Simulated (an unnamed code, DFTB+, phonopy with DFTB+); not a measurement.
## B2W (P6/mmm): a ladder of cost for phonons

What does a cheap method lose on the vibrations of B2W (P6/mmm)?

Calculated with the unnamed code; DFT PBE, scalar-relativistic, plane waves, PAW (first level).

## Step 1: Set-up

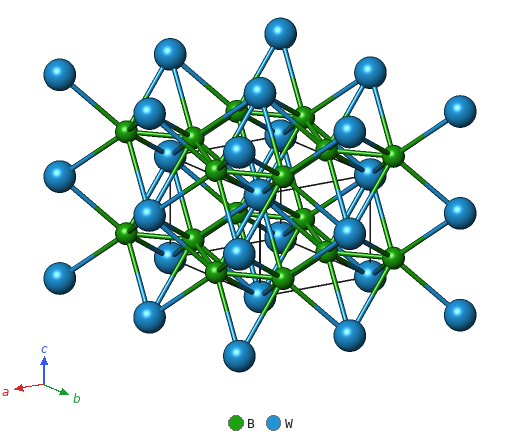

Start, viewed from a free direction; boron green, tungsten blue. 2×2×2 cells are drawn. Some periodic images of atoms are drawn too.

## Step 2: A first look

A cheap run with smearing and empty bands tells whether the crystal has a gap, which sets the smearing width and the k meshes later on.

input.yaml reads:

```yaml
crystal:
  lattice:
    - [3.02, 0.0, 0.0]
    - [-1.51, 2.61539672, 0.0]
    - [0.0, 0.0, 3.05]
  atoms:
    - { symbol: B, position: [0.33333333, 0.66666667, 0.5] }
    - { symbol: B, position: [0.66666667, 0.33333333, 0.5] }
    - { symbol: W, position: [0.0, 0.0, 0.0] }
kpoints:
  mp_grid: { grid: [9, 9, 6] }
hamiltonian:
  xc: pbe
scf:
  occupations: { method: gaussian, width: 0.1 }
output:
  forces: true
  stress: true
  eigenvalues: true
```

Launch:

```
dft run input.yaml --threads 2 --pin off --max-ram 5120MiB --backend cpu --events-out ev --progress --plain --runs-dir out
```

Numbers of over 12 decimals in the logs are rounded to 6 here.

The log of the run:

```text
Engine: dft, x86_64-unknown-linux-gnu
Pseudopotentials: kind: paw
Pseudopotential: B, paw, valence charge 3, recommended cutoff 420 eV (normal), B.paw
Pseudopotential: W, paw, valence charge 14, recommended cutoff 420 eV (normal), W.paw
Functional definition: PBE
  parameter kappa = 0.804
  parameter beta = 0.066725
  exchange = pbe_x(kappa = kappa, mu = beta*pi^2/3)
  correlation = pbe_c(beta = beta)
Crystal: 3 atoms, lattice volume = 24.090 Å³
Basis set: ecut = 420 eV, 467 PW (Γ), exchange–correlation on 48×48×48 points (8 copies of the dense FFT grid, shifted against one another)
Bands: 14, of which v1, the nominal top of the filled ones, is band 10 counted from 1 (9 counted from 0)
Symmetry: 24 space group operations
Space group: P6/mmm (ITA 191), of the structure as read, at distance tolerance 2.9e-5 Å
k-points: 48 of 486
Non-local potential: B, projectors of the file, l = 0: 2, l = 1: 2, l = 2: 1
[...]
E_ewald      = -1838.708337
  E_smearing   = -0.006351  (= −TS)
  E_closure    = 0.000000  (closes the sum)
  Σ components = -10696.555184   (vs F -10696.555184, Δ=0.00e0)
--- Forces (eV/Å), atoms counted from 1 ---
  atom   1  B      0.00000000     0.00000000    -0.00000000
  atom   2  B     -0.00000000    -0.00000000     0.00000000
  atom   3  W      0.00000000     0.00000000     0.00000000
  max |Σ_I F_I| component: 5.55e-17 eV/Å
--- Stress (GPa, compression-positive) ---
       32.369881       0.000000      -0.000000
        0.000000      32.369881      -0.000000
       -0.000000      -0.000000      47.797833
  P = ⅓ Tr σ = 37.5125 GPa (375.125 kbar)
--- Band table (eV; the first three rows and the last of 48) ---
  k-point 0: bands = [... 6 lower, 16.6063, 16.7174, 19.1432, 23.3038, 23.3038, 26.2657, 26.2657, 26.3539]
  k-point 1: bands = [... 6 lower, 17.0023, 17.0023, 20.1099, 21.5321, 21.5321, 25.0024, 25.0024, 26.4837]
  k-point 2: bands = [... 6 lower, 18.1713, 18.1713, 19.8027, 19.8027, 22.1978, 22.4992, 22.4992, 26.2904]
  k-point 47: bands = [... 6 lower, 15.4389, 16.7042, 16.7042, 24.7077, 26.4848, 27.8557, 27.8557, 27.8819]
[key lines of the parts left out:]
SCF converged after 6 iterations
Free energy (F): -10696.555184 eV
Fermi energy:    22.910664 eV
```

Elapsed: 0.81 s, on 2 threads of Intel Xeon Platinum 8488C (Sapphire Rapids), shared host; peak memory 0.34 GiB; 1.2 s of CPU time.

Worked out from the results:

* pressure: 37.51 GPa
* volume per atom: 8.030 Å³
* gap on the k-mesh: 0 eV

No gap opens on this mesh, so smearing is kept; the start stands at 38 GPa.

## Step 3: Rough relaxation

The start is far from rest, so a first relaxation with loose thresholds takes it most of the way.

input.yaml, as its differences from that of step 2:

```diff
@@ -19 +19,6 @@
   eigenvalues: true
+relax:
+  adjacent_minimum: "off"
+  f_tol: 0.05
+  max_steps: 80
+  cell: { stress_tol: 0.5 }
```

The log of the run:

```text
[...]
Crystal: 3 atoms, lattice volume = 24.090 Å³
Basis set: ecut = 420 eV, 467 PW (Γ), exchange–correlation on 48×48×48 points (8 copies of the dense FFT grid, shifted against one another)
Bands: 14, of which v1, the nominal top of the filled ones, is band 10 counted from 1 (9 counted from 0)
Symmetry: 24 space group operations
[...]
k-points: 48 of 486
[...]
SCF iter   1: F=—  HF=-10696.555041 eV  |F-HF|=—  |Δ(HF+E_count)|=         —  Δρ=3.14e-3  dr2=1.08e-3  ethr=1.77e-3  ⟨swp⟩=5.3  Hψ=3753  notcnv=0
[...]
SCF iter   6: F=-10696.555184 eV  HF=-10696.555184 eV  |F-HF|=0.00e0  |Δ(HF+E_count)|=  9.24e-10  Δρ=5.01e-7  dr2=2.31e-11  ethr=5.09e-12  ⟨swp⟩=2.0  Hψ=2123  notcnv=0
SCF 1 converged in 6 iterations: F = -10696.555184 eV  dr2 = 2.31e-11
[...]
0.000000      -0.000000       0.389527
  P = ⅓ Tr σ = 0.3348 GPa (3.348 kbar)
--- Band table (eV; the first three rows and the last of 48) ---
  k-point 0: bands = [... 6 lower, 15.6383, 15.6383, 15.9258, 20.8989, 20.8989, 22.6495, 22.6495, 24.6933]
  k-point 1: bands = [... 6 lower, 15.9442, 15.9442, 17.1809, 19.8806, 19.8806, 21.8286, 21.8286, 25.3768]
  k-point 2: bands = [... 6 lower, 16.8443, 16.8443, 18.6671, 18.6929, 18.6929, 20.0719, 20.0719, 25.1645]
  k-point 47: bands = [... 6 lower, 13.1165, 15.0468, 15.0468, 21.4675, 23.5976, 24.4202, 24.4202, 24.8907]
--- Relaxed structure (5 steps of the walk, 5 accepted, 1 SCFs on fresh bases) ---
  F+E_penalty+E_count = -10696.90542351 eV   max|allowed force component| = 8.635e-17 eV/Å   (the final SCF, on the basis selected at the relaxed cell)
  cell:  # Å, volume = 26.5689 Å³
    - [3.011996, 0, -5.92901582851849e-18]
    - [-1.505998, 2.608465, 2.9645079142592466e-18]
    - [-5.9879133360951626e-18, 0, 3.381689]
  atoms:
    - { symbol: B, position: [0.333333, 0.666667, 0.5] }
    - { symbol: B, position: [0.666667, 0.333333, 0.5] }
    - { symbol: W, position: [0, 0, 0] }
[key lines of the parts left out:]
SCF converged after 6 iterations
Free energy (F): -10696.905424 eV
Fermi energy:    20.350821 eV
```

Run time: 3.4 s. Hardware: 2 threads; peak memory 0.36 GiB.

Step by step:

| step | energy less that of the first step (eV) | largest force component (eV/Å) | pressure (GPa) | volume (Å³) |
| --- | --- | --- | --- | --- |
| 1 | 0.0000 | 0.0000 | 37.51 | 24.09 |
| 2 | -0.2909 | 0.0000 | 5.84 | 26.02 |
| 3 | -0.3290 | 0.0000 | -0.03 | 26.51 |
| 4 | -0.3424 | 0.0000 | -0.58 | 26.61 |
| 5 | -0.3431 | 0.0000 | 0.10 | 26.57 |
| 6* | -0.3502 | 0.0000 | 0.33 | 26.57 |

Relaxation steps marked * repeat the geometry before them on a plane-wave basis chosen anew for their cell, so energy and pressure can jump there.

Forces are held to the 24 operations that the run works with; a distortion that breaks them can't arise in this run.

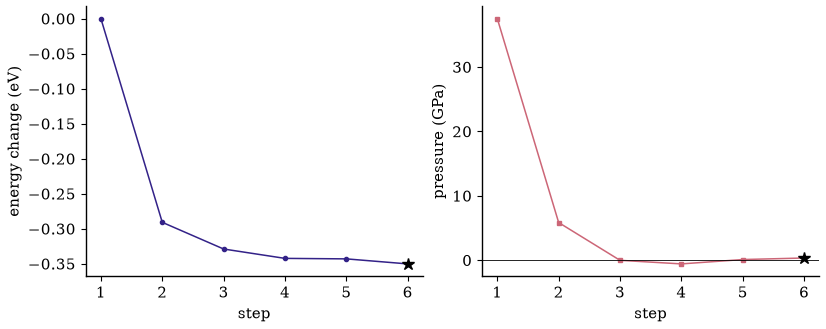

Energy and pressure along the relaxation. Stars mark steps on a basis chosen anew.

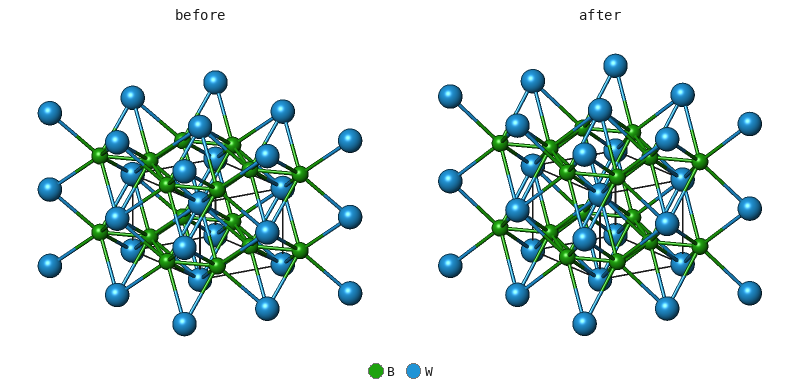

Before and after, at one scale.

| conventional cell, symmetrised | before | after | change |
| --- | --- | --- | --- |
| a (Å) | 3.020 | 3.012 | -0.3 % |
| b (Å) | 3.020 | 3.012 | -0.3 % |
| c (Å) | 3.050 | 3.382 | +10.9 % |
| volume (Å³/atom) | 8.03 | 8.86 | +10.3 % |

The relaxed structure:

```
B W
1.0
     3.01200    0.00000    0.00000
    -1.50600    2.60847    0.00000
     0.00000    0.00000    3.38169
B W
2 1
Direct
  0.33333 0.66667 0.50000
  0.66667 0.33333 0.50000
  0.00000 0.00000 0.00000
```

Worked out from the results:

```yaml
pressure: 0.3348 GPa
volume_per_atom: 8.856 Å³
```

## Step 4: Relaxing the cell and atoms

Harmonic phonons need atoms free of forces, and the cell at zero pressure is wanted, so the reference level first brings cell and atoms to rest.

input.yaml, the sections that differ from step 3:

```yaml
crystal:
  lattice:
    - [3.0119960503, 0.0, 0.0]
    - [-1.5059980252, 2.6084650957, 0.0]
    - [0.0, 0.0, 3.3816894307]
  atoms:
    - { symbol: B, position: [0.3333333333, 0.6666666667, 0.5] }
    - { symbol: B, position: [0.6666666667, 0.3333333333, 0.5] }
    - { symbol: W, position: [0.0, 0.0, 0.0] }
kpoints:
  mp_grid: { grid: [15, 15, 12] }
relax:
  adjacent_minimum: "off"
  f_tol: 0.005
  max_steps: 80
  cell: { stress_tol: 0.05 }
# hamiltonian, scf, output: as in step 3
```

The log of the run:

```text
[...]
Crystal: 3 atoms, lattice volume = 26.569 Å³
Basis set: ecut = 420 eV, 527 PW (Γ), exchange–correlation on 48×48×48 points (8 copies of the dense FFT grid, shifted against one another)
Bands: 14, of which v1, the nominal top of the filled ones, is band 10 counted from 1 (9 counted from 0)
Symmetry: 24 space group operations
[...]
k-points: 189 of 2700
[...]
SCF iter   1: F=—  HF=-10696.902375 eV  |F-HF|=—  |Δ(HF+E_count)|=         —  Δρ=4.80e-3  dr2=8.32e-3  ethr=1.77e-3  ⟨swp⟩=5.0  Hψ=14093  notcnv=0
[...]
SCF iter   6: F=-10696.900592 eV  HF=-10696.900592 eV  |F-HF|=7.28e-11  |Δ(HF+E_count)|=   6.86e-9  Δρ=1.55e-6  dr2=2.05e-10  ethr=5.08e-11  ⟨swp⟩=2.4  Hψ=9145  notcnv=0
SCF 1 converged in 6 iterations: F = -10696.900592 eV  dr2 = 2.05e-10
[...]
relax step   1: F+E_penalty+E_count = -10696.90059223 eV  Δ(F+E_penalty+E_count) = +0.000e0 eV  max|allowed force component| = 2.776e-16 eV/Å  Δτ_max = 0.0000 Å  P = +0.393 GPa  Ω = 26.569 Å³  (6 SCF iters, dr2 threshold 1.00e-7 eV, accepted)
[...]
relax step   2: F+E_penalty+E_count = -10696.90117329 eV  Δ(F+E_penalty+E_count) = -5.811e-4 eV  max|allowed force component| = 2.405e-16 eV/Å  Δτ_max = 0.0000 Å  P = +0.184 GPa  Ω = 26.575 Å³  energy of the carried Pulay correction = -2.598e-5 eV  (6 SCF iters, dr2 threshold 3.00e-7 eV, accepted)
[...]
relax step   4: F+E_penalty+E_count = -10696.90135121 eV  Δ(F+E_penalty+E_count) = -5.599e-5 eV  max|allowed force component| = 9.869e-17 eV/Å  Δτ_max = 0.0000 Å  P = -0.008 GPa  Ω = 26.584 Å³  stress off target by 1.93e-2 GPa  SCF on the basis re-selected at this cell (its energy is not comparable with the rows above)  (8 SCF iters)
[...]
SCF converged after 8 iterations
Free energy (F): -10696.901351 eV
[...]
Internal energy: -10696.894179 eV  (E = F + TS)
E sigma→0 (E₀):  -10696.897765 eV
Entropy (-TS):   -0.007172 eV (-2.391 meV/atom)
Fermi energy:    20.377396 eV
[...]
--- Stress (GPa, compression-positive) ---
       -0.003080       0.000000       0.000000
        0.000000      -0.003080      -0.000000
        0.000000      -0.000000      -0.019259
  P = ⅓ Tr σ = -0.0085 GPa (-0.085 kbar)
--- Band table (eV; the first three rows and the last of 189) ---
  k-point 0: bands = [... 6 lower, 15.5772, 15.5772, 15.9987, 20.8761, 20.8761, 22.7082, 22.7082, 24.6084]
  k-point 1: bands = [... 6 lower, 15.6549, 15.6549, 16.4762, 20.5244, 20.5244, 22.4805, 22.4805, 25.1380]
  k-point 2: bands = [... 6 lower, 15.8871, 15.8871, 17.2407, 19.8240, 19.8240, 21.8680, 21.8680, 25.2570]
  k-point 188: bands = [... 6 lower, 13.1291, 15.0311, 15.0311, 21.5247, 23.5414, 24.4607, 24.4607, 24.8971]
--- Relaxed structure (3 steps of the walk, 3 accepted, 1 SCFs on fresh bases) ---
[...]
cell:  # Å, volume = 26.5836 Å³
    - [3.020594, 2.8949862881917495e-11, 0.0]
    - [-1.510297, 2.615911, 0.0]
    - [0.0, 0.0, 3.364331]
  atoms:
    - { symbol: B, position: [0.333333, 0.666667, 0.500000] }
    - { symbol: B, position: [0.666667, 0.333333, 0.500000] }
    - { symbol: W, position: [0, 0, 0.0] }
```

Wall time 7.7 s (2 threads); peak memory 0.44 GiB.

Relaxation path:

| step | energy less that of the first step (eV) | largest force component (eV/Å) | pressure (GPa) | volume (Å³) |
| --- | --- | --- | --- | --- |
| 1 | 0.0000 | 0.0000 | 0.39 | 26.57 |
| 2 | -0.0006 | 0.0000 | 0.18 | 26.58 |
| 3 | -0.0007 | 0.0000 | -0.01 | 26.58 |
| 4* | -0.0008 | 0.0000 | -0.01 | 26.58 |

Relaxation steps marked * repeat the geometry before them on a plane-wave basis chosen anew for their cell, so energy and pressure can jump there.

The run keeps the 24 symmetry operations that it works with, so distortions that break them were not tested.

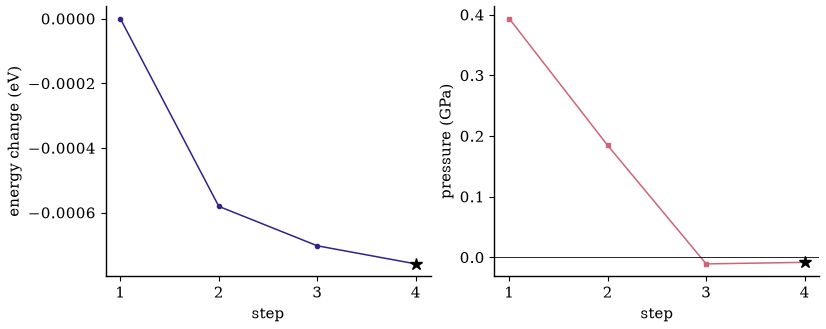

Energy and pressure along the relaxation. Stars mark steps on a basis chosen anew.

| conventional cell, symmetrised | before | after | change |
| --- | --- | --- | --- |
| a (Å) | 3.012 | 3.021 | +0.3 % |
| b (Å) | 3.012 | 3.021 | +0.3 % |
| c (Å) | 3.382 | 3.364 | -0.5 % |
| volume (Å³/atom) | 8.86 | 8.86 | +0.1 % |

Final coordinates:

```xyz
3
Lattice="3.0206 0.0000 0.0000 -1.5103 2.6159 0.0000 0.0000 0.0000 3.3643" Properties=species:S:1:pos:R:3 pbc="T T T"
B     0.0000    1.7439    1.6822
B     1.5103    0.8720    1.6822
W     0.0000    0.0000    0.0000
```

Numbers from this step:

- pressure: -0.008473 GPa
- volume per atom: 8.861 Å³

## Step 5: Tight relaxation

Linear response wants forces and stress near zero, so the relaxation is tightened. Mesh or smearing change with it, which can move the cell a little.

input.yaml, the sections that differ from step 4:

```yaml
crystal:
  lattice:
    - [3.020593622, 0.0, 0.0]
    - [-1.510296811, 2.6159108111, 0.0]
    - [0.0, 0.0, 3.3643314637]
  atoms:
    - { symbol: B, position: [0.3333333333, 0.6666666667, 0.5] }
    - { symbol: B, position: [0.6666666667, 0.3333333333, 0.5] }
    - { symbol: W, position: [0.0, 0.0, 0.0] }
scf:
  occupations: { method: methfessel_paxton, width: 0.15 }
relax:
  adjacent_minimum: "off"
  f_tol: 0.001
  max_steps: 60
  cell: { stress_tol: 0.01 }
# kpoints, hamiltonian, output: as in step 4
```

The log of the run:

```text
[...]
Crystal: 3 atoms, lattice volume = 26.584 Å³
Basis set: ecut = 420 eV, 527 PW (Γ), exchange–correlation on 48×48×48 points (8 copies of the dense FFT grid, shifted against one another)
Bands: 14, of which v1, the nominal top of the filled ones, is band 10 counted from 1 (9 counted from 0)
Symmetry: 24 space group operations
[...]
k-points: 189 of 2700
[...]
SCF iter   1: F=—  HF=-10696.899104 eV  |F-HF|=—  |Δ(HF+E_count)|=         —  Δρ=4.42e-3  dr2=6.85e-3  ethr=1.77e-3  ⟨swp⟩=5.0  Hψ=13708  notcnv=0
[...]
SCF iter   5: F=-10696.897797 eV  HF=-10696.897797 eV  |F-HF|=7.11e-9  |Δ(HF+E_count)|=   1.47e-7  S|Δr|=    0.00e0  Δρ=1.09e-5  dr2=7.89e-9  ethr=5.00e-10  ⟨swp⟩=3.7  Hψ=11331  notcnv=0
the search or the solves at the SCF's close seem to have found levels that the self-consistency loop had missed (the run counts 1). By its estimate they hold under 1e-12 electrons; where the run keeps them, the occupations were computed again with them
SCF 1 converged in 5 iterations: F = -10696.897797 eV  dr2 = 7.89e-9
[...]
relax step   1: F+E_penalty+E_count = -10696.89779684 eV  Δ(F+E_penalty+E_count) = +0.000e0 eV  max|allowed force component| = 4.934e-17 eV/Å  Δτ_max = 0.0000 Å  P = -0.028 GPa  Ω = 26.584 Å³  (5 SCF iters, dr2 threshold 1.00e-7 eV, accepted)
[...]
relax step   2: F+E_penalty+E_count = -10696.89780605 eV  Δ(F+E_penalty+E_count) = -9.211e-6 eV  max|allowed force component| = 2.405e-16 eV/Å  Δτ_max = 0.0000 Å  P = +0.021 GPa  Ω = 26.579 Å³  energy of the carried Pulay correction = +5.481e-6 eV  (3 SCF iters, dr2 threshold 2.95e-8 eV, accepted)
[...]
relax step   5: F+E_penalty+E_count = -10696.89780290 eV  Δ(F+E_penalty+E_count) = +1.278e-6 eV  max|allowed force component| = 2.282e-16 eV/Å  Δτ_max = 0.0000 Å  P = +0.000 GPa  Ω = 26.580 Å³  stress off target by 5.28e-4 GPa  SCF on the basis re-selected at this cell (its energy is not comparable with the rows above)  (4 SCF iters)
basis re-selected at this cell: Δ(F+E_penalty+E_count) = +1.278e-6 eV, ΔP = -0.000 GPa vs the last step (what re-selecting the basis moved, of the pressure what is left beyond the Pulay correction that the steps carried, after the strain that the cell walked since its last selection, with what the two solves' SCF thresholds leave and, on support functions, any second-order correction that the steps lacked; it is no m [...]
SCF converged after 4 iterations
Stability not checked: this state was not tested for a lower state beside it, because cold or Methfessel-Paxton smearing, or corrected tetrahedra, fill the levels in a way that the test cannot read (fill_not_monotonic; see scf.lower_state_search)
Free energy (F): -10696.897803 eV
[...]
Internal energy: -10696.897279 eV  (E = F + TS)
E sigma→0 (E₀):  -10696.897672 eV
Entropy (-TS):   -0.000524 eV (-0.175 meV/atom)
Fermi energy:    20.380308 eV
[...]
--- Stress (GPa, compression-positive) ---
        0.000528       0.000000      -0.000000
       -0.000000       0.000528      -0.000000
       -0.000000      -0.000000      -0.000336
  P = ⅓ Tr σ = 0.0002 GPa (0.002 kbar)
--- Band table (eV; the first three rows and the last of 189) ---
  k-point 0: bands = [... 6 lower, 15.5753, 15.5753, 16.0077, 20.8789, 20.8789, 22.7168, 22.7168, 24.6067]
  k-point 1: bands = [... 6 lower, 15.6531, 15.6531, 16.4844, 20.5261, 20.5261, 22.4886, 22.4886, 25.1376]
  k-point 2: bands = [... 6 lower, 15.8856, 15.8856, 17.2488, 19.8239, 19.8239, 21.8749, 21.8749, 25.2521]
  k-point 188: bands = [... 6 lower, 13.1337, 15.0325, 15.0325, 21.5343, 23.5418, 24.4691, 24.4691, 24.9020]
--- Relaxed structure (4 steps of the walk, 4 accepted, 1 SCFs on fresh bases) ---
[...]
cell:  # Å, volume = 26.5800 Å³
    - [3.021069, 0.0, 0.0]
    - [-1.510534, 2.616322, 0.0]
    - [0.0, 0.0, 3.362815]
  atoms:
    - { symbol: B, position: [0.333333, 0.666667, 0.5] }
    - { symbol: B, position: [0.666667, 0.333333, 0.5] }
    - { symbol: W, position: [0, 0, 0.0] }
```

The job ended after 7.1 s (2 threads; peak memory 0.44 GiB; 14 s of CPU time).

Little changed from the start: no atom moved by 0.005 Å and no cell edge by 0.1 %.

Worked out from the results:

* pressure: 2.40e-4 GPa
* volume per atom: 8.860 Å³

The pressure is down to 2.4e-4 GPa, small enough for phonons.

(Part 1 of 3 ends here.)

[Host names and launcher messages were left out of these logs when they were recorded.]

[Logs are printed without paths, hosts, clocks, repeated set-up lines and the standing remarks that a program may print on its own settings, such as how far it seeks lower states.]

[Hosts, paths, dates, database ids (printed as entryN), source tags and the programs' standing remarks are cut or masked in the printed files.]
